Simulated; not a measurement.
# TiB+ (quintet): correlated methods under varied settings

Aim: run TiB+ (quintet) at one geometry under a spread of methods and options, and see what each costs and gives.

Program: an electronic-structure code, Gaussian basis. Level of theory: the settings change from run to run. These are calculated values, not measurements.

20 further runs of the same task are left out: 6 for a known fault of the program, 5 that didn't finish, 9 set aside as unsound or not needed. Runs told in other sessions of the task aren't counted.

**1. The system**

The geometry is a PBE0/def2-TZVP stationary point (not a proven minimum) of the parent state, kept for this charge and spin.

2 atoms, charge 1, spin multiplicity 5.

Atoms are counted from 1 here; the program's logs count them from 0.

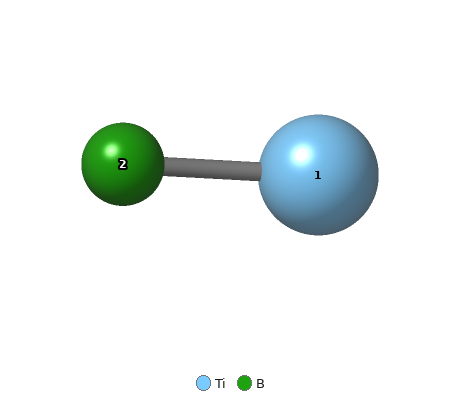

The geometry (titanium blue, boron green); atoms are numbered from 1 in the order of the file.

**2. CASCI(4,6)/6-31G**

The input, in.yaml:

```yaml
crystal:
  periodic: [false, false, false]
  atoms:
    - {symbol: Ti, position_ang: [0.000000, 0.000000, 0.000000]}
    - {symbol: B, position_ang: [0.000000, 0.000000, 2.101000]}
basis:
  gaussian: {orbitals: 6-31G}
total_charge: 1
magnetization: {spin_polarized: false, initial_magnetization: 4}
correlation: {active_space: {window: {electrons: 4, orbitals: 6}, fixed_orbitals: true}}
```

Launch:

```console
$ dft run in.yaml --threads 1 --pin off --events-out ev --progress --plain --max-ram 2393MiB
```

The program printed, shortened:

```text
Functional definition: HF
  name "HF"
  cite "Fock, Z. Phys. 61, 126 (1930) doi:10.1007/BF01340294"
  parent pbe
[...]
530 factors; integrals over basis functions are off by at most 2.1e-4 eV
[...]
mean field -23746.20903729 eV, -872.6570863619 hartree, gradient 1.2e-6 eV, S^2 6.000000; 29 other end points of the search recorded, 0 dependent functions left out
reference -23746.20903729 eV, -872.6570863619 hartree; 15, 11 occupied and 23, 27 virtual orbitals, 530 factors
state -23746.21078159 eV, -872.6571504638 hartree
Total energy: -23746.21078159 eV, -872.6571504638 hartree
```

Wall time 3.4 s (1 thread of Arm Neoverse V2, shared host).

From the report: 6 determinants; active occupations 1.00, 1.00, 1.00, 1.00, 0.00, 0.00.

**3. CCSD(T) on ROHF/def2-SVP**

The input, in.yaml:

```yaml
crystal:
  periodic: [false, false, false]
  atoms:
    - {symbol: Ti, position_ang: [0.000000, 0.000000, 0.000000]}
    - {symbol: B, position_ang: [0.000000, 0.000000, 2.101000]}
basis:
  gaussian: {orbitals: def2-SVP}
total_charge: 1
magnetization: {spin_polarized: false, initial_magnetization: 4}
correlation: {method: ccsd_t, electrons: valence, diis_vectors: 4}
scf: {lower_state_search: light}
```

Launched as before.

The program printed, shortened:

```text
Functional definition: HF
  name "HF"
  cite "Fock, Z. Phys. 61, 126 (1930) doi:10.1007/BF01340294"
  parent pbe
[...]
494 factors; integrals over basis functions are off by at most 1.3e-3 eV
[...]
mean field -23744.58102173 eV, -872.5972578935 hartree, gradient 2.3e-6 eV, S^2 6.000000; 37 other end points of the search recorded, 0 dependent functions left out
[...]
determinant -23744.58102173 eV, -872.5972578935 hartree, with singles and doubles -23751.59737749 eV, -872.8551042119 hartree
determinant -23744.46805185 eV, -872.5931063270 hartree, with singles and doubles -23751.62970507 eV, -872.8562922285 hartree
determinant -23744.33452914 eV, -872.5881994578 hartree, with singles and doubles -23751.72924996 eV, -872.8599504358 hartree
determinant -23744.18318064 eV, -872.5826375032 hartree, with singles and doubles -23751.03659958 eV, -872.8344960037 hartree
[...]
determinant -23744.33452914 eV, -872.5881994578 hartree, with singles and doubles -23751.75730911 eV, -872.8609815906 hartree
determinant -23743.99448830 eV, -872.5757031876 hartree, with singles and doubles -23751.48292755 eV, -872.8508982540 hartree
determinant -23743.65239589 eV, -872.5631315234 hartree, with singles and doubles -23751.21427655 eV, -872.8410255119 hartree
[...]
6 core orbitals not correlated: weight in the atoms' cores, before any rotation towards them, 1.000 or more for the frozen orbitals, at most 0.000 for the correlated occupied ones
reference -23744.33452912 eV, -872.5881994572 hartree; 9, 5 occupied and 30, 34 virtual orbitals, 494 factors
second order -6.09915623 eV of doubles, -0.09283323 eV of singles
cycle   1  -7.42276735 eV  change    1.3e-5 eV  update   4.8e-5
cycle   2  -7.42277293 eV  change   -5.6e-6 eV  update   9.8e-6
perturbative correction -0.33633756 eV, -0.0123601774 hartree
Total energy: -23752.09363961 eV, -872.8733415083 hartree
```

Wall time 27 s (1 thread of Arm Neoverse V2, shared host).

From the report: correlation -7.7591 eV; T1 0.066; largest double amplitude 0.15.

**4. MP2 on UHF/6-31G***

The input, in.yaml:

```yaml
crystal:
  periodic: [false, false, false]
  atoms:
    - {symbol: Ti, position_ang: [0.000000, 0.000000, 0.000000]}
    - {symbol: B, position_ang: [0.000000, 0.000000, 2.101000]}
basis:
  gaussian: {orbitals: "6-31G*"}
total_charge: 1
magnetization: {spin_polarized: true, initial_magnetization: 4}
correlation: {method: mp2, electrons: valence}
```

The command is unchanged.

The program printed, shortened:

```text
Functional definition: HF
  name "HF"
  cite "Fock, Z. Phys. 61, 126 (1930) doi:10.1007/BF01340294"
  parent pbe
[...]
509 factors; integrals over basis functions are off by at most 7.7e-4 eV
[...]
mean field -23746.47410626 eV, -872.6668274669 hartree, gradient 1.1e-6 eV, S^2 6.010301; 35 other end points of the search recorded, 0 dependent functions left out
6 core orbitals not correlated: weight in the atoms' cores, before any rotation towards them, 1.000 or more for the frozen orbitals, at most 0.000 for the correlated occupied ones
reference -23746.47410626 eV, -872.6668274669 hartree; 9, 5 occupied and 36, 40 virtual orbitals, 509 factors
second order -6.37954313 eV of doubles, -0.00000000 eV of singles
Total energy: -23752.85364939 eV, -872.9012713526 hartree
```

Run time: 7 s. Hardware: 1 thread of Arm Neoverse V2, shared host.

From the report: ⟨S²⟩ of the determinant 6.010 (pure quintet: 6.00).

**5. BCCD(T) on ROHF/def2-SVP**

The input, in.yaml:

```yaml
crystal:
  periodic: [false, false, false]
  atoms:
    - {symbol: Ti, position_ang: [0.000000, 0.000000, 0.000000]}
    - {symbol: B, position_ang: [0.000000, 0.000000, 2.101000]}
basis:
  gaussian: {orbitals: def2-SVP}
total_charge: 1
magnetization: {spin_polarized: false, initial_magnetization: 4}
correlation: {method: bccd_t, electrons: outside_noble_gas}
accuracy: high
output: {forces: true}
```

Same command.

The program printed, shortened:

```text
Functional definition: HF
  name "HF"
  cite "Fock, Z. Phys. 61, 126 (1930) doi:10.1007/BF01340294"
  parent pbe
[...]
946 factors; integrals over basis functions are off by at most 3.6e-9 eV
[...]
mean field -23744.58104007 eV, -872.5972585673 hartree, gradient 5.3e-8 eV, S^2 6.000000; 36 other end points of the search recorded, 0 dependent functions left out
[...]
determinant -23744.58104007 eV, -872.5972585673 hartree, with singles and doubles -23747.46092476 eV, -872.7030923777 hartree
determinant -23744.46806772 eV, -872.5931069101 hartree, with singles and doubles -23747.51635047 eV, -872.7051292352 hartree
determinant -23744.33454116 eV, -872.5881998995 hartree, with singles and doubles -23747.58703945 eV, -872.7077270073 hartree
determinant -23744.18320318 eV, -872.5826383313 hartree, with singles and doubles -23746.77973462 eV, -872.6780591020 hartree
[...]
10 core orbitals not correlated: weight in the atoms' cores, before any rotation towards them, 0.999 or more for the frozen orbitals, at most 0.001 for the correlated occupied ones
reference -23744.33454104 eV, -872.5881998952 hartree; 5, 1 occupied and 30, 34 virtual orbitals, 946 factors
second order -2.17340537 eV of doubles, -0.04538783 eV of singles
cycle   1  -3.24201520 eV  change    4.0e-2 eV  update   6.5e-2
[...]
cycle  43  -3.19263036 eV  change   2.8e-10 eV  update  6.5e-10
perturbative correction -0.26527228 eV, -0.0097485765 hartree
WARN: the results are in doubt because among natural orbitals full CI differs from the method by -0.089 eV
[...]
Total energy: -23747.79244368 eV, -872.7152754733 hartree
Atom 0 at     0.000000     0.000000     0.000000 Å, force     0.000000     0.000000     0.006658 eV/Å
Atom 1 at     0.000000     0.000000     2.101000 Å, force    -0.000000    -0.000000    -0.006658 eV/Å
Dipole moment:    -0.000000     0.000000    -0.871322 e Å
In doubt: among natural orbitals full CI differs from the method by -0.089 eV
```

Run time: 38 s. Hardware: 1 thread of Arm Neoverse V2, shared host.

From the report: correlation -3.4579 eV; largest double amplitude 0.15. The program marks this result as in doubt; its last lines say why.

**6. CCSD on ROHF/def2-SVP**

Edit in.yaml of step 5 so:

```diff
@@ -9,4 +9,2 @@
 magnetization: {spin_polarized: false, initial_magnetization: 4}
-correlation: {method: bccd_t, electrons: outside_noble_gas}
-accuracy: high
-output: {forces: true}
+correlation: {method: ccsd, electrons: all}
```

Launched as before.

The program printed, shortened:

```text
Functional definition: HF
  name "HF"
  cite "Fock, Z. Phys. 61, 126 (1930) doi:10.1007/BF01340294"
  parent pbe
[...]
494 factors; integrals over basis functions are off by at most 1.3e-3 eV
[...]
mean field -23744.58102173 eV, -872.5972578935 hartree, gradient 2.3e-6 eV, S^2 6.000000; 37 other end points of the search recorded, 0 dependent functions left out
[...]
determinant -23744.58102173 eV, -872.5972578935 hartree, with singles and doubles -23751.77068899 eV, -872.8614732918 hartree
determinant -23744.46805185 eV, -872.5931063270 hartree, with singles and doubles -23751.80259423 eV, -872.8626457880 hartree
determinant -23744.33452914 eV, -872.5881994578 hartree, with singles and doubles -23751.90254358 eV, -872.8663188587 hartree
determinant -23744.18318064 eV, -872.5826375032 hartree, with singles and doubles -23751.21099135 eV, -872.8409047832 hartree
[...]
determinant -23744.58102173 eV, -872.5972578935 hartree, with singles and doubles -23751.85253603 eV, -872.8644811153 hartree
determinant -23744.46805185 eV, -872.5931063270 hartree, with singles and doubles -23751.87660168 eV, -872.8653655116 hartree
determinant -23744.33452914 eV, -872.5881994578 hartree, with singles and doubles -23751.93059905 eV, -872.8673498781 hartree
determinant -23743.99448830 eV, -872.5757031876 hartree, with singles and doubles -23751.65403175 eV, -872.8571862173 hartree
determinant -23743.65239589 eV, -872.5631315234 hartree, with singles and doubles -23751.38889594 eV, -872.8474426563 hartree
[...]
reference -23744.33452912 eV, -872.5881994572 hartree; 15, 11 occupied and 30, 34 virtual orbitals, 494 factors
second order -6.30894272 eV of doubles, -0.09353413 eV of singles
cycle   1  -7.59605714 eV  change    1.3e-5 eV  update   4.8e-5
cycle   2  -7.59606282 eV  change   -5.7e-6 eV  update   9.7e-6
Total energy: -23751.93059195 eV, -872.8673496172 hartree
```

Run time: 48 s. Hardware: 1 thread of Arm Neoverse V2, shared host.

From the report: correlation -7.5961 eV; T1 0.048; largest double amplitude 0.15.

**7. All runs side by side**

Where basis and cores are those of an earlier FCI/def2-SVP run (-23747.9105 eV), and the records show the same count of frozen orbitals and kind of state, the miss against it is given; a blank cell means that this couldn't be shown. † marks a result that the program doubts.

```csv
level,correlated,functions,energy (eV),from FCI (meV),time
"CASCI(4,6)/6-31G",,38,-23746.2108,,3.4 s
CCSD(T) on ROHF/def2-SVP,valence,45,-23752.0936,,27 s
MP2 on UHF/6-31G*,valence,51,-23752.8536,,7 s
BCCD(T) on ROHF/def2-SVP †,outside noble gas,45,-23747.7924,118.1,38 s
CCSD on ROHF/def2-SVP,all,45,-23751.9306,,48 s
```

**8. Results**

| quantity | value |
| --- | --- |
| runs | 5 |
| quickest | CASCI(4,6)/6-31G, 3.4 s |
| slowest | CCSD on ROHF/def2-SVP, 48 s |

**Reading.** Total energies in different bases, with other cores or another treatment of relativity can't be set against each other. CCSD on ROHF/def2-SVP took 14 times as long as CASCI(4,6)/6-31G; the jobs differ in more than the method.
